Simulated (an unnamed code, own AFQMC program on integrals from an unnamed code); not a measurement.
**CHSi+ (triplet): quantum Monte Carlo beside coupled cluster, cc-pVDZ**

Aim: compute CHSi+ (triplet) with auxiliary-field quantum Monte Carlo on the same integrals as coupled cluster, and set the energies side by side.

Method: cc-pVDZ, frozen cores; program: unnamed code, Gaussian basis, and an in-house AFQMC program on its integrals; all values are calculated.

To be run: PBE (unrestricted); r2SCAN (unrestricted); PBE0 (unrestricted); B3LYP (unrestricted); wB97M-V (unrestricted); B2PLYP (unrestricted); CCSD(T) on UHF; CCSDT(Q) on UHF; CCSDTQ on UHF; CCSD(T) on UHF; CCSD(T) on UHF; PBE (unrestricted); r2SCAN (unrestricted); PBE0 (unrestricted); B3LYP (unrestricted); wB97M-V (unrestricted); B2PLYP (unrestricted); Phaseless AFQMC, CISD trial on UHF; Phaseless AFQMC, CISD trial on UHF; CCSD(T) on ROHF; CCSDT(Q) on ROHF; CCSDTQ on ROHF; Phaseless AFQMC, CISD trial on ROHF; Phaseless AFQMC, CISD trial on ROHF.

2 further runs of the same task are left out: 2 that didn't finish.

## 1. What is computed

The geometry is a PBE0/def2-TZVP stationary point (not a proven minimum) of the parent state, kept for this charge and spin.

3 atoms, charge 1, spin multiplicity 3.

Atoms are counted from 1 here; the program's logs count them from 0.

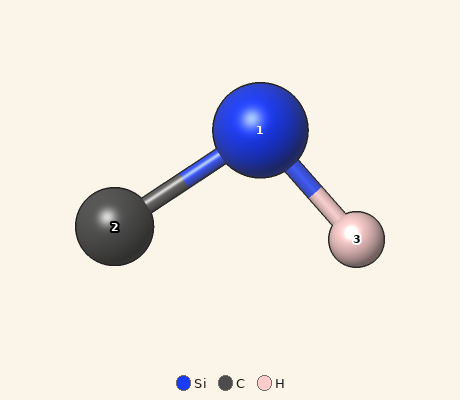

The structure; silicon blue, carbon dark grey, hydrogen pink; atoms are numbered from 1 in the order of the file.

## 2. PBE (unrestricted)

Input file in.yaml:

```yaml
crystal:
  periodic: [false, false, false]
  atoms:
    - {symbol: Si, position_ang: [0.000000, -0.083231, 0.527232]}
    - {symbol: C, position_ang: [0.000000, 0.076222, -1.305753]}
    - {symbol: H, position_ang: [0.000000, 1.410897, 0.868536]}
basis:
  gaussian: {orbitals: cc-pVDZ}
total_charge: 1
magnetization: {spin_polarized: true, initial_magnetization: 2}
hamiltonian: {xc: {name: PBE}}
output: {orbitals: {seedname: orbitals}}
```

On the command line:

```console
$ dft run in.yaml --threads 1 --pin off --events-out ev --progress --plain --max-ram 5632MiB --backend cpu
```

What it wrote (excerpt; [...] marks lines left out):

```text
Functional definition: PBE
  name "PBE"
  cite "Perdew, Burke & Ernzerhof, Phys. Rev. Lett. 77, 3865 (1996) doi:10.1103/PhysRevLett.77.3865"
  parent pbe
[...]
361 factors; integrals over basis functions are off by at most 1.1e-3 eV
[...]
mean field -8909.89457236 eV, -327.4325861909 hartree, gradient 3.7e-5 eV, S^2 2.018011; 2 other end points of the search recorded, 0 dependent functions left out
reference -8909.89459957 eV, -327.4325871908 hartree; 11, 9 occupied and 26, 28 virtual orbitals, 361 factors
Total energy: -8909.89459957 eV, -327.4325871908 hartree
```

Wall time 0.6 s (1 thread of AMD EPYC 7R13 (Zen 3), shared host); peak memory 1.6 GiB.

From the report: ⟨S²⟩ of the determinant 2.018 (pure triplet: 2.00).

## 3. r2SCAN (unrestricted)

Edit in.yaml of step 2 so:

```diff
@@ -10,3 +10,2 @@
 magnetization: {spin_polarized: true, initial_magnetization: 2}
-hamiltonian: {xc: {name: PBE}}
-output: {orbitals: {seedname: orbitals}}
+hamiltonian: {xc: {name: r2SCAN}}
```

Launched as before.

What it wrote (excerpt; [...] marks lines left out):

```text
Functional definition: r2SCAN
  name "r2SCAN"
  cite "Furness, Kaplan, Ning, Perdew & Sun, J. Phys. Chem. Lett. 11, 8208 (2020) doi:10.1021/acs.jpclett.0c02405"
  cite "Furness, Kaplan, Ning, Perdew & Sun, J. Phys. Chem. Lett. 11, 9248 (2020) doi:10.1021/acs.jpclett.0c03077"
  parent r2scan
[...]
361 factors; integrals over basis functions are off by at most 1.1e-3 eV
[...]
mean field -8913.87951337 eV, -327.5790300718 hartree, gradient 2.3e-5 eV, S^2 2.195503; 2 other end points of the search recorded, 0 dependent functions left out
reference -8913.87952187 eV, -327.5790303842 hartree; 11, 9 occupied and 26, 28 virtual orbitals, 361 factors
Total energy: -8913.87952187 eV, -327.5790303842 hartree
```

Wall time 1.7 s (1 thread of AMD EPYC 7R13 (Zen 3), shared host); peak memory 1.6 GiB.

From the report: ⟨S²⟩ of the determinant 2.196 (pure triplet: 2.00).

## 4. PBE0 (unrestricted)

Edit in.yaml of step 3 so:

```diff
@@ -10,2 +10,3 @@
 magnetization: {spin_polarized: true, initial_magnetization: 2}
-hamiltonian: {xc: {name: r2SCAN}}
+hamiltonian: {xc: {name: PBE0}}
+output: {orbitals: {seedname: orbitals}}
```

Launched as before.

What it wrote (excerpt; [...] marks lines left out):

```text
Functional definition: PBE0
  name "PBE0"
  cite "Adamo & Barone, J. Chem. Phys. 110, 6158 (1999) doi:10.1063/1.478522"
  cite "Perdew, Burke & Ernzerhof, Phys. Rev. Lett. 77, 3865 (1996) doi:10.1103/PhysRevLett.77.3865"
  parent pbe
[...]
361 factors; integrals over basis functions are off by at most 1.1e-3 eV
[...]
mean field -8910.47605201 eV, -327.4539551738 hartree, gradient 1.1e-5 eV, S^2 2.133205; 4 other end points of the search recorded, 0 dependent functions left out
reference -8910.47607212 eV, -327.4539559127 hartree; 11, 9 occupied and 26, 28 virtual orbitals, 361 factors
Total energy: -8910.47607212 eV, -327.4539559127 hartree
```

Wall time 1.3 s (1 thread of AMD EPYC 7R13 (Zen 3), shared host); peak memory 1.6 GiB.

From the report: ⟨S²⟩ of the determinant 2.133 (pure triplet: 2.00).

## 5. B3LYP (unrestricted)

Edit in.yaml of step 4 so:

```diff
@@ -10,3 +10,2 @@
 magnetization: {spin_polarized: true, initial_magnetization: 2}
-hamiltonian: {xc: {name: PBE0}}
-output: {orbitals: {seedname: orbitals}}
+hamiltonian: {xc: {name: B3LYP}}
```

Launched as before.

What it wrote (excerpt; [...] marks lines left out):

```text
Functional definition: B3LYP
  name "B3LYP"
  cite "Stephens, Devlin, Chabalowski & Frisch, J. Phys. Chem. 98, 11623 (1994) doi:10.1021/j100096a001"
  cite "Becke, Phys. Rev. A 38, 3098 (1988) doi:10.1103/PhysRevA.38.3098"
  cite "Lee, Yang & Parr, Phys. Rev. B 37, 785 (1988) doi:10.1103/PhysRevB.37.785"
  cite "Vosko, Wilk & Nusair, Can. J. Phys. 58, 1200 (1980) doi:10.1139/p80-159"
[...]
361 factors; integrals over basis functions are off by at most 1.1e-3 eV
[...]
mean field -8915.78585788 eV, -327.6490869402 hartree, gradient 1.0e-5 eV, S^2 2.010490; 4 other end points of the search recorded, 0 dependent functions left out
reference -8915.78603839 eV, -327.6490935739 hartree; 11, 9 occupied and 26, 28 virtual orbitals, 361 factors
Total energy: -8915.78603839 eV, -327.6490935739 hartree
```

It took 1.2 s on 1 thread of AMD EPYC 7R13 (Zen 3), shared host; peak memory 1.6 GiB.

From the report: ⟨S²⟩ of the determinant 2.010 (pure triplet: 2.00).

## 6. wB97M-V (unrestricted)

Edit in.yaml of step 5 so:

```diff
@@ -10,2 +10,3 @@
 magnetization: {spin_polarized: true, initial_magnetization: 2}
-hamiltonian: {xc: {name: B3LYP}}
+hamiltonian: {xc: {name: wB97M-V}}
+output: {orbitals: {seedname: orbitals}}
```

The command is unchanged.

What it wrote (excerpt; [...] marks lines left out):

```text
Functional definition: wB97M-V
  name "wB97M-V"
  cite "Mardirossian & Head-Gordon, J. Chem. Phys. 144, 214110 (2016) doi:10.1063/1.4952647"
  cite "Becke, J. Chem. Phys. 107, 8554 (1997) doi:10.1063/1.475007"
  cite "Vydrov & Van Voorhis, J. Chem. Phys. 133, 244103 (2010) doi:10.1063/1.3521275"
  # Of w^i u^j: cxij and so on, Table III.
[...]
  gx(w, u) = 1 - cx + cx01*u + cx10*w
[...]
361 factors; integrals over basis functions are off by at most 1.1e-3 eV
122 factors; integrals over basis functions are off by at most 1.6e-5 eV
[...]
mean field -8914.22821461 eV, -327.5918446061 hartree, gradient 3.0e-5 eV, S^2 2.100425; 3 other end points of the search recorded, 0 dependent functions left out
reference -8914.22824375 eV, -327.5918456770 hartree; 11, 9 occupied and 26, 28 virtual orbitals, 361 factors
Total energy: -8914.22824375 eV, -327.5918456770 hartree
```

Run time: 3.8 s. Hardware: 1 thread of AMD EPYC 7R13 (Zen 3), shared host; peak memory 1.6 GiB.

From the report: ⟨S²⟩ of the determinant 2.100 (pure triplet: 2.00).

## 7. B2PLYP (unrestricted)

Edit in.yaml of step 6 so:

```diff
@@ -10,3 +10,3 @@
 magnetization: {spin_polarized: true, initial_magnetization: 2}
-hamiltonian: {xc: {name: wB97M-V}}
-output: {orbitals: {seedname: orbitals}}
+hamiltonian: {xc: {name: B2PLYP}}
+correlation: {electrons: outside_noble_gas}
```

Same command.

What it wrote (excerpt; [...] marks lines left out):

```text
Functional definition: B2PLYP
  name "B2PLYP"
  cite "Grimme, J. Chem. Phys. 124, 034108 (2006) doi:10.1063/1.2148954"
  cite "Becke, Phys. Rev. A 38, 3098 (1988) doi:10.1103/PhysRevA.38.3098"
  cite "Lee, Yang & Parr, Phys. Rev. B 37, 785 (1988) doi:10.1103/PhysRevB.37.785"
[...]
361 factors; integrals over basis functions are off by at most 1.1e-3 eV
[...]
mean field -8909.32483729 eV, -327.4116488132 hartree, gradient 6.5e-6 eV, S^2 2.381043; 9 other end points of the search recorded, 0 dependent functions left out
6 core orbitals not correlated: weight in the atoms' cores, before any rotation towards them, 1.000 or more for the frozen orbitals, at most 0.000 for the correlated occupied ones
reference -8909.32495017 eV, -327.4116529614 hartree; 5, 3 occupied and 26, 28 virtual orbitals, 361 factors
second order -4.92445224 eV of doubles, -0.00000000 eV of singles
Total energy: -8910.65455228 eV, -327.4605149375 hartree
```

Run time: 2.3 s. Hardware: 1 thread of AMD EPYC 7R13 (Zen 3), shared host; peak memory 1.6 GiB.

From the report: ⟨S²⟩ of the determinant 2.381 (pure triplet: 2.00).

## 8. CCSD(T) on UHF

Edit in.yaml of step 7 so:

```diff
@@ -10,3 +10,2 @@
 magnetization: {spin_polarized: true, initial_magnetization: 2}
-hamiltonian: {xc: {name: B2PLYP}}
-correlation: {electrons: outside_noble_gas}
+correlation: {method: ccsd_t, electrons: outside_noble_gas, hamiltonian_folder: ham}
```

On the command line:

```console
$ dft run in.yaml --threads 1 --pin off --events-out ev --progress --plain --max-ram 16896MiB --backend cuda --devices 0, --max-vram 18GiB
```

What it wrote (excerpt; [...] marks lines left out):

```text
Functional definition: HF
  name "HF"
  cite "Fock, Z. Phys. 61, 126 (1930) doi:10.1007/BF01340294"
  parent pbe
[...]
361 factors; integrals over basis functions are off by at most 1.1e-3 eV
[...]
mean field -8895.29097341 eV, -326.8959138279 hartree, gradient 1.7e-6 eV, S^2 2.771180; 13 other end points of the search recorded, 0 dependent functions left out
[...]
6 core orbitals not correlated: weight in the atoms' cores, before any rotation towards them, 1.000 or more for the frozen orbitals, at most 0.000 for the correlated occupied ones
reference -8894.86328748 eV, -326.8801966602 hartree; 5, 3 occupied and 26, 28 virtual orbitals, 361 factors
second order -3.35800982 eV of doubles, -0.00000000 eV of singles
cycle   1  -4.80021572 eV  change   -1.4e-6 eV  update   5.4e-6
perturbative correction -0.30575697 eV, -0.0112363614 hartree
Total energy: -8899.96926017 eV, -327.0678376956 hartree
```

Run time: 13 s. Hardware: 1 × NVIDIA H100 80GB HBM3 with 1 thread of AMD EPYC 7R13 (Zen 3), shared host; peak host memory 1.6 GiB.

From the report: ⟨S²⟩ of the determinant 2.450 (pure triplet: 2.00); correlation -5.1060 eV; T1 0.103; largest double amplitude 0.20.

This run also writes the integrals to the folder ham.

## 9. CCSDT(Q) on UHF

Edit in.yaml of step 8 so:

```diff
@@ -10,2 +10,2 @@
 magnetization: {spin_polarized: true, initial_magnetization: 2}
-correlation: {method: ccsd_t, electrons: outside_noble_gas, hamiltonian_folder: ham}
+correlation: {method: ccsdt_q, electrons: outside_noble_gas}
```

The command is unchanged.

What it wrote (excerpt; [...] marks lines left out):

```text
Functional definition: HF
  name "HF"
  cite "Fock, Z. Phys. 61, 126 (1930) doi:10.1007/BF01340294"
  parent pbe
[...]
697 factors; integrals over basis functions are off by at most 2.3e-7 eV
[...]
mean field -8895.29101621 eV, -326.8959154008 hartree, gradient 1.8e-6 eV, S^2 2.771181; 13 other end points of the search recorded, 0 dependent functions left out
[...]
reference -8894.86333099 eV, -326.8801982589 hartree; 5, 3 occupied and 26, 28 virtual orbitals, 697 factors
second order -3.35802757 eV of doubles, -0.00000000 eV of singles
cycle   1  -4.01604815 eV  change   -6.6e-1 eV  update   1.0e-1
[...]
cycle  36  -5.22067517 eV  change    1.6e-7 eV  update   5.4e-7
perturbative correction -0.04288484 eV, -0.0015759890 hartree
Total energy: -8900.12689101 eV, -327.0736305218 hartree
```

It took 18 s on 1 × NVIDIA H100 80GB HBM3 with 1 thread of AMD EPYC 7R13 (Zen 3), shared host; peak host memory 1.6 GiB.

From the report: ⟨S²⟩ of the determinant 2.450 (pure triplet: 2.00); correlation -5.2636 eV; T1 0.129; largest double amplitude 0.27.

## 10. CCSDTQ on UHF

Edit in.yaml of step 9 so:

```diff
@@ -10,2 +10,2 @@
 magnetization: {spin_polarized: true, initial_magnetization: 2}
-correlation: {method: ccsdt_q, electrons: outside_noble_gas}
+correlation: {method: ccsdtq, electrons: outside_noble_gas}
```

The command is unchanged.

What it wrote (excerpt; [...] marks lines left out):

```text
Functional definition: HF
  name "HF"
  cite "Fock, Z. Phys. 61, 126 (1930) doi:10.1007/BF01340294"
  parent pbe
[...]
697 factors; integrals over basis functions are off by at most 2.3e-7 eV
[...]
mean field -8895.29101621 eV, -326.8959154008 hartree, gradient 1.8e-6 eV, S^2 2.771181; 13 other end points of the search recorded, 0 dependent functions left out
[...]
6 core orbitals not correlated: weight in the atoms' cores, before any rotation towards them, 1.000 or more for the frozen orbitals, at most 0.000 for the correlated occupied ones
reference -8894.86333099 eV, -326.8801982589 hartree; 5, 3 occupied and 26, 28 virtual orbitals, 697 factors
second order -3.35802757 eV of doubles, -0.00000000 eV of singles
cycle   1  -4.01604815 eV  change   -6.6e-1 eV  update   1.0e-1
[...]
cycle  40  -5.25266380 eV  change   -3.9e-7 eV  update   1.9e-7
Total energy: -8900.11599479 eV, -327.0732300932 hartree
```

It took 79 s on 1 × NVIDIA H100 80GB HBM3 with 1 thread of AMD EPYC 7R13 (Zen 3), shared host; peak host memory 1.6 GiB.

From the report: ⟨S²⟩ of the determinant 2.450 (pure triplet: 2.00); correlation -5.2527 eV; T1 0.131; largest double amplitude 0.27.

## 11. CCSD(T) on UHF

Edit in.yaml of step 10 so:

```diff
@@ -7,5 +7,5 @@
 basis:
-  gaussian: {orbitals: cc-pVDZ}
+  gaussian: {orbitals: def2-TZVPP}
 total_charge: 1
 magnetization: {spin_polarized: true, initial_magnetization: 2}
-correlation: {method: ccsdtq, electrons: outside_noble_gas}
+correlation: {method: ccsd_t, electrons: outside_noble_gas}
```

The command is unchanged.

What it wrote (excerpt; [...] marks lines left out):

```text
Functional definition: HF
  name "HF"
  cite "Fock, Z. Phys. 61, 126 (1930) doi:10.1007/BF01340294"
  parent pbe
[...]
520 factors; integrals over basis functions are off by at most 1.3e-3 eV
[...]
mean field -8895.78634145 eV, -326.9141182676 hartree, gradient 3.6e-6 eV, S^2 2.787225; 12 other end points of the search recorded, 0 dependent functions left out
[...]
6 core orbitals not correlated: weight in the atoms' cores, before any rotation towards them, 1.000 or more for the frozen orbitals, at most 0.000 for the correlated occupied ones
reference -8895.36579631 eV, -326.8986635189 hartree; 5, 3 occupied and 76, 78 virtual orbitals, 520 factors
second order -4.09794402 eV of doubles, -0.00000000 eV of singles
cycle   1  -5.48025646 eV  change   -7.4e-7 eV  update   5.7e-6
perturbative correction -0.38622858 eV, -0.0141936387 hartree
Total energy: -8901.23228136 eV, -327.1142528680 hartree
```

Wall time 26 s (1 × NVIDIA H100 80GB HBM3 with 1 thread of AMD EPYC 7R13 (Zen 3), shared host); peak host memory 1.6 GiB.

From the report: ⟨S²⟩ of the determinant 2.496 (pure triplet: 2.00); correlation -5.8665 eV; T1 0.100; largest double amplitude 0.18.

## 12. CCSD(T) on UHF

Edit in.yaml of step 11 so:

```diff
@@ -7,3 +7,3 @@
 basis:
-  gaussian: {orbitals: def2-TZVPP}
+  gaussian: {orbitals: "def2-QZVPP.json"}
 total_charge: 1
```

Same command.

What it wrote (excerpt; [...] marks lines left out):

```text
Functional definition: HF
  name "HF"
  cite "Fock, Z. Phys. 61, 126 (1930) doi:10.1007/BF01340294"
  parent pbe
[...]
933 factors; integrals over basis functions are off by at most 9.8e-4 eV
[...]
mean field -8896.05365490 eV, -326.9239418559 hartree, gradient 4.0e-6 eV, S^2 2.787431; 12 other end points of the search recorded, 0 dependent functions left out
[...]
reference -8895.64103767 eV, -326.9087784522 hartree; 5, 3 occupied and 146, 148 virtual orbitals, 933 factors
second order -4.41595065 eV of doubles, -0.00000000 eV of singles
cycle   1  -5.72097295 eV  change    2.9e-8 eV  update   5.2e-6
[...]
cycle   4  -5.72095820 eV  change    6.6e-6 eV  update   2.1e-6
perturbative correction -0.40962005 eV, -0.0150532590 hartree
Total energy: -8901.77161591 eV, -327.1340730471 hartree
```

Run time: 29 s. Hardware: 1 × NVIDIA H100 80GB HBM3 with 1 thread of AMD EPYC 7R13 (Zen 3), shared host; peak host memory 1.6 GiB.

From the report: ⟨S²⟩ of the determinant 2.499 (pure triplet: 2.00); correlation -6.1306 eV; T1 0.098; largest double amplitude 0.18.

(Continued in part 2 of 3.)
